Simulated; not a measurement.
**Single-point calculation of HfO$_{2}$**

HfO$_{2}$ (P4₂/nmc, 12 atoms in the cell), computed with DFT r2SCAN, scalar-relativistic, plane waves, PAW, no spin polarisation.

The structure derives from a Materials Project entry. It belongs to a series of runs on one base structure; here: band edges sought over the zone. Figures and captions count atoms from 1; the log counts them from 0 in places.

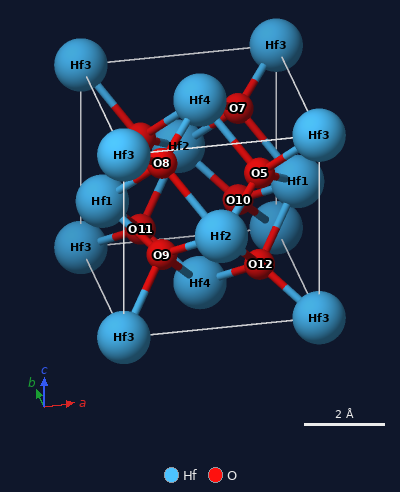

The input geometry (ball-and-stick view of the cell of the calculation, seen at an oblique angle; atoms are numbered from 1 in the order of the input). An atom can appear more than once, as a periodic image.

**Summary**

| quantity | value |
| --- | --- |
| outcome | converged |
| space group (tolerance 0.01 Å) | P4₂/nmc (137) |
| electrons treated | 152 |
| free energy | −67505.1606 eV |
| Fermi energy | 17.125 eV |
| gap on the k-point mesh | 5.26 eV |
| gap on the band path | 5.26 eV |
| pressure | −0.01 GPa |
| largest force (length of the vector) | under 0.001 eV/Å |
| hardware | 2 threads of Intel Xeon @ 3.00GHz (Skylake/Cascade Lake), 32 GiB of memory available, shared host |
| wall time | 55 s (CPU time 1.8 min) |
| peak memory | 0.99 GiB |

**Notes**

Spin–orbit coupling is left out, which matters for Hf.

**The input**
```yaml
crystal:
  lattice:
    - [3.5768243321, -3.5768243321, 0.0]
    - [3.5768243321, 3.5768243321, 0.0]
    - [0.0, 0.0, 5.2026739521]
  atoms:
    - { symbol: Hf, position: [0.0, 0.5, 0.5] }
    - { symbol: Hf, position: [0.5, 0.0, 0.5] }
    - { symbol: Hf, position: [0.0, 0.0, 0.0] }
    - { symbol: Hf, position: [0.5, 0.5, 0.0] }
    - { symbol: O, position: [0.75, 0.25, 0.6961635346] }
    - { symbol: O, position: [0.25, 0.75, 0.6961635346] }
    - { symbol: O, position: [0.75, 0.75, 0.8038364654] }
    - { symbol: O, position: [0.25, 0.25, 0.8038364654] }
    - { symbol: O, position: [0.25, 0.25, 0.3038364654] }
    - { symbol: O, position: [0.75, 0.75, 0.3038364654] }
    - { symbol: O, position: [0.25, 0.75, 0.1961635346] }
    - { symbol: O, position: [0.75, 0.25, 0.1961635346] }
basis:
  ecutwfc: 500
kpoints:
  mp_grid: { grid: [6, 6, 6] }
  band_path: { path: [VBM, CBM], npoints: 2 }
hamiltonian:
  xc: r2scan
scf:
  occupations: { method: gaussian, width: 0.02 }
output:
  forces: true
  stress: true
  eigenvalues: true
checkpoint:
  read: start.run
  write: ck
  compress: false
  write_wavefunctions: false
  write_every: 100000
```

Run as:
```bash
dft run input.yaml --threads 2 --pin off --max-ram 5120MiB --backend cpu --events-out ev --progress --plain --runs-dir out
```

**What the program printed**
```
Engine: dft, x86_64-unknown-linux-gnu
Pseudopotentials: kind: paw
Pseudopotential: Hf, paw, valence charge 26, recommended cutoff 500 eV (meta_gga), Hf.paw
Pseudopotential: O, paw, valence charge 6, recommended cutoff 500 eV (meta_gga), O.paw
Functional definition: r2SCAN
  parameter k0 = 0.174
  parameter k1 = 0.065
  parameter a1 = 4.9479
  exchange = r2scan_x(k0 = k0, k1 = k1, a1 = a1)
  correlation = r2scan_c
Crystal: 12 atoms, lattice volume = 133.123 Å³
Basis set: ecut = 500 eV, 3367 PW (Γ), exchange–correlation on 160×160×160 points (64 copies of the dense FFT grid, shifted against one another)
Bands: 92, of which v1, the nominal top of the filled ones, is band 76 counted from 1 (75 counted from 0)
Symmetry: 32 space group operations
Space group: P42/nmc (ITA 137), of the structure as read, at distance tolerance 5.1e-5 Å
k-points: 40 of 216
Non-local potential: Hf, projectors of the file, l = 0: 3, l = 1: 2, l = 2: 2, l = 3: 3
Non-local potential: O, projectors of the file, l = 0: 2, l = 1: 2, l = 2: 1
PAW form: soft (Blöchl's): semilocal exchange-correlation on the pseudo side does not see the compensation charge
PAW frozen core: Hf, regenerated for the run's functional (the file was generated under x = pbe(κ = 0.804, μ = 0.2195149727645171), c = pbe(β = 0.06672455060314922))
PAW frozen core: O, regenerated for the run's functional (the file was generated under x = pbe(κ = 0.804, μ = 0.2195149727645171), c = pbe(β = 0.06672455060314922))
PAW one-centre angular grid: Hf, 974 points (default); XC on 160 Gauss nodes
PAW one-centre angular grid: O, 302 points (default); XC on 160 Gauss nodes
Initial density: read from a saved state, or passed on in memory by an earlier SCF of this step, an earlier step, the calling program or the single point that the run made first
Initial wavefunctions: pseudopotential atomic-orbital guess
Functional: x = r2scan, c = r2scan; τ floored in thin density (d = 2e-4 eV/Å³)
iter 1 solved again at ethr=3.26e-8 eV; its pass at ethr=3.10e-3 eV (dr2=4.95e-5 eV) is discarded
SCF iter   1: F=—  HF=-67505.160608 eV  |F-HF|=—  |Δ(HF+E_count)|=         —  Δρ=5.60e-7  dr2=3.47e-10  dr2_τ=4.83e-11  ethr=3.26e-8  ⟨swp⟩=4.0  Hψ=22849  notcnv=0
eigensolver tolerance schedule: the retry pair's looser diagonalisation over-reported the residual by 142776.88 of it (diagonalisation noise at an unbounded share of the residual, at the tolerance the schedule requests for it); recorded, not acted on — ethr = c·dr2/N_el stays at c = 1.0e-1
preconditioner: auto → Resta (q_TF=auto, 2.789 Å⁻¹)  ε∞=5.1  [insulator: Δε(μ)=5.265 eV  Ē_g=19.131 eV  σ=0.020 eV  W_gap=1.00  n_scr=56 (ndim 8)  ℏωp=38.6 eV  f_vac=0.064  D(μ)=0.00/eV (n_scr^D=0)  ε∞_Penn≈5.1]
SCF iter   2: F=-67505.160608 eV  HF=-67505.160608 eV  |F-HF|=2.91e-11  |Δ(HF+E_count)|=   5.79e-8  Δρ=4.20e-7  dr2=2.29e-10  dr2_τ=2.03e-11  ethr=1.00e-12  ⟨swp⟩=6.5  Hψ=14056  notcnv=0
SCF 1 converged in 2 iterations: F = -67505.160608 eV  dr2 = 2.29e-10
  greatest PAW one-centre occupation: 0.999 electrons in one spin orbital (limit 2), on the Hf atom at site 3 (counted from 0), in its partial waves of l = 3
NSCF: frozen V_eff on 40 k-points
NSCF: frozen V_eff on 40 k-points
NSCF: frozen V_eff on 40 k-points
NSCF: frozen V_eff on 40 k-points
NSCF: frozen V_eff on 10 k-points
NSCF: frozen V_eff on 10 k-points
NSCF: frozen V_eff on 21 k-points
NSCF: frozen V_eff on 10 k-points
NSCF: frozen V_eff on 10 k-points
NSCF: frozen V_eff on 3 k-points
SCF converged after 2 iterations
Free energy (F): -67505.160608 eV
Harris-Foulkes:  -67505.160608 eV  (|F-HF|=2.91e-11)
Internal energy: -67505.160608 eV  (E = F + TS)
E sigma→0 (E₀):  -67505.160608 eV
Fermi energy:    17.124838 eV
--- Per-component energies (eV) ---
  E_band       = 32.401076
  E_kinetic    = 3100.493577
  E_local      = -23370.206019  (includes V_loc(G=0)·N_el)
  E_nonlocal   = -4609.327234
  E_hartree    = 10711.645872
  E_xc         = -1724.302627
  E_vxc        = -2021.687624  (∫ρ·V_xc dr)
  E_paw        = -29086.296452  (= ΣΔE_a)
  E_vpaw       = 5399.176654  (= ΣTr[D̂ρ^β])
  E_aug_tail   = 0.008107  (compensation charges beyond the density's cutoff)
  E_vtau       = 110.653998  (kinetic-family band-sum trace: ∫τ·v_τ [+ j·A + Jᵃ·Aᵃ] dr)
  E_ewald      = -22528.206391
  E_core_change = 1.030560  (= ΣΔE_core)
  E_smearing   = -0.000000  (= −TS)
  E_closure    = -0.000000  (closes the sum)
  Σ components = -67505.160608   (vs F -67505.160608, Δ=0.00e0)
--- Forces (eV/Å), atoms counted from 1 ---
  atom   1  Hf     0.00000000     0.00000000     0.00000000
  atom   2  Hf     0.00000000     0.00000000     0.00000000
  atom   3  Hf    -0.00000000     0.00000000    -0.00000000
  atom   4  Hf    -0.00000000     0.00000000    -0.00000000
  atom   5  O     -0.00000000    -0.00000000    -0.00007047
  atom   6  O     -0.00000000    -0.00000000    -0.00007047
  atom   7  O      0.00000000    -0.00000000     0.00007047
  atom   8  O      0.00000000    -0.00000000     0.00007047
  atom   9  O     -0.00000000    -0.00000000     0.00007047
  atom  10  O     -0.00000000    -0.00000000     0.00007047
  atom  11  O      0.00000000     0.00000000    -0.00007047
  atom  12  O      0.00000000     0.00000000    -0.00007047
  max |Σ_I F_I| component: 3.47e-18 eV/Å
--- Stress (GPa, compression-positive) ---
       -0.009821      -0.000000       0.000000
        0.000000      -0.009821       0.000000
        0.000000       0.000000      -0.010562
  P = ⅓ Tr σ = -0.0101 GPa (-0.101 kbar)
--- Band table (eV; the first three rows and the last of 40) ---
  k-point 0: bands = ["-47.3021", "-47.2859", "-47.2830", "-47.2830", "-15.6878", "-15.6878", "-15.6810", "-15.3818", "-15.3818", "-15.3480", "-15.3480", "-15.2937", "-15.2937", "-15.2543", "-15.1888", "-15.1888", "-4.4979", "-2.9443", "-2.7648", "-2.7648", "-2.6298", "-2.4129", "-2.4129", "-2.1484", "4.3229", "4.3229", "4.3387", "4.3387", "4.3401", "4.3401", "4.3433", "4.3516", "4.3516", "4.3535", "4.3535", "4.3625", "4.3625", "4.3648", "4.3648", "4.3664", "4.3731", "4.3817", "4.3817", "4.3818", "4.3818", "4.3970", "4.3993", "4.3993", "4.4034", "4.4277", "4.4277", "4.5473", "8.8315", "8.8315", "9.2104", "9.7298", "9.9355", "9.9355", "11.5387", "11.5387", "11.6482", "11.6482", "11.8238", "11.8238", "13.1556", "13.1556", "13.4331", "13.4331", "13.7269", "13.7269", "13.8191", "13.9870", "13.9870", "14.3531", "14.4223", "14.4223", "19.7573", "19.7812", "20.7946", "20.7946", "21.0005", "21.1325", "21.1325", "21.1784", "21.6179", "22.2590", "22.2590", "22.6110", "22.6633", "22.6633", "24.0780", "24.0780"]
  k-point 1: bands = ["-47.3010", "-47.2870", "-47.2830", "-47.2830", "-15.6680", "-15.6680", "-15.6547", "-15.4030", "-15.4030", "-15.3483", "-15.3483", "-15.2867", "-15.2867", "-15.2854", "-15.1958", "-15.1958", "-4.3873", "-2.8928", "-2.7832", "-2.7399", "-2.7399", "-2.4353", "-2.4353", "-2.1949", "4.3222", "4.3222", "4.3397", "4.3397", "4.3408", "4.3408", "4.3430", "4.3527", "4.3527", "4.3536", "4.3536", "4.3602", "4.3602", "4.3635", "4.3635", "4.3747", "4.3763", "4.3807", "4.3807", "4.3865", "4.3865", "4.3942", "4.3954", "4.3980", "4.3980", "4.4252", "4.4252", "4.5297", "8.9797", "8.9797", "9.4579", "9.9970", "10.0069", "10.0069", "11.3214", "11.3214", "11.5668", "11.5668", "11.7666", "11.7666", "13.2549", "13.2549", "13.3642", "13.3642", "13.3899", "13.5609", "13.5609", "13.9379", "14.1825", "14.1825", "14.4398", "14.4398", "19.8603", "19.9051", "20.8409", "20.8409", "20.9985", "21.0657", "21.1729", "21.1729", "21.9631", "22.2694", "22.2694", "22.6132", "22.6132", "23.0345", "24.1195", "24.1195"]
  k-point 2: bands = ["-47.2981", "-47.2899", "-47.2830", "-47.2830", "-15.6134", "-15.6134", "-15.5813", "-15.4605", "-15.4605", "-15.3683", "-15.3490", "-15.3490", "-15.2677", "-15.2677", "-15.2151", "-15.2151", "-4.0788", "-3.1648", "-2.7490", "-2.6730", "-2.6730", "-2.4972", "-2.4972", "-2.3395", "4.3209", "4.3209", "4.3421", "4.3421", "4.3422", "4.3422", "4.3464", "4.3539", "4.3539", "4.3547", "4.3547", "4.3570", "4.3570", "4.3609", "4.3609", "4.3746", "4.3789", "4.3789", "4.3790", "4.3910", "4.3951", "4.3951", "4.3965", "4.3965", "4.4019", "4.4181", "4.4181", "4.4875", "9.4027", "9.4027", "10.1573", "10.2123", "10.2123", "10.7334", "10.7458", "10.7458", "11.0970", "11.0970", "12.1024", "12.1024", "12.3664", "12.9483", "13.0915", "13.0915", "13.1317", "13.1317", "13.6751", "13.6751", "14.3960", "14.3960", "14.4749", "14.4749", "20.0847", "20.2888", "20.7756", "20.9196", "20.9196", "20.9666", "21.2671", "21.2671", "22.3076", "22.3076", "22.4993", "22.4993", "22.7409", "23.9831", "24.2645", "24.2645"]
  k-point 39: bands = ["-47.2885", "-47.2885", "-47.2885", "-47.2885", "-15.6598", "-15.6598", "-15.6598", "-15.6598", "-15.2999", "-15.2999", "-15.2999", "-15.2999", "-15.2283", "-15.2283", "-15.2283", "-15.2283", "-3.3428", "-3.3428", "-3.3428", "-3.3428", "-2.3714", "-2.3714", "-2.3714", "-2.3714", "4.3320", "4.3320", "4.3320", "4.3320", "4.3432", "4.3432", "4.3432", "4.3432", "4.3588", "4.3588", "4.3588", "4.3588", "4.3722", "4.3722", "4.3722", "4.3722", "4.3840", "4.3840", "4.3840", "4.3840", "4.4024", "4.4024", "4.4024", "4.4024", "4.4111", "4.4111", "4.4111", "4.4111", "10.5589", "10.5589", "10.5589", "10.5589", "10.9228", "10.9228", "10.9228", "10.9228", "11.7033", "11.7033", "11.7033", "11.7033", "12.5954", "12.5954", "12.5954", "12.5954", "13.0876", "13.0876", "13.0876", "13.0876", "13.5513", "13.5513", "13.5513", "13.5513", "20.2629", "20.2629", "20.2629", "20.2629", "20.6552", "20.6552", "20.6552", "20.6552", "22.4834", "22.4834", "22.4834", "22.4834", "24.8948", "24.8948", "24.8948", "24.8948"]
```

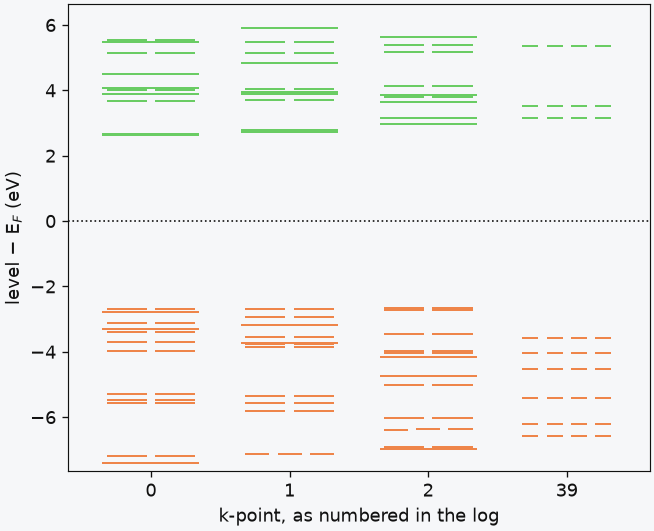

Kohn–Sham levels near the Fermi level (dotted) at the few k-points that the log prints; levels within 0.02 eV of each other stand side by side. Among these points the highest filled and lowest empty levels are 5.28 eV apart; the gap on the full mesh, 5.26 eV, has an edge at a point that isn't printed.
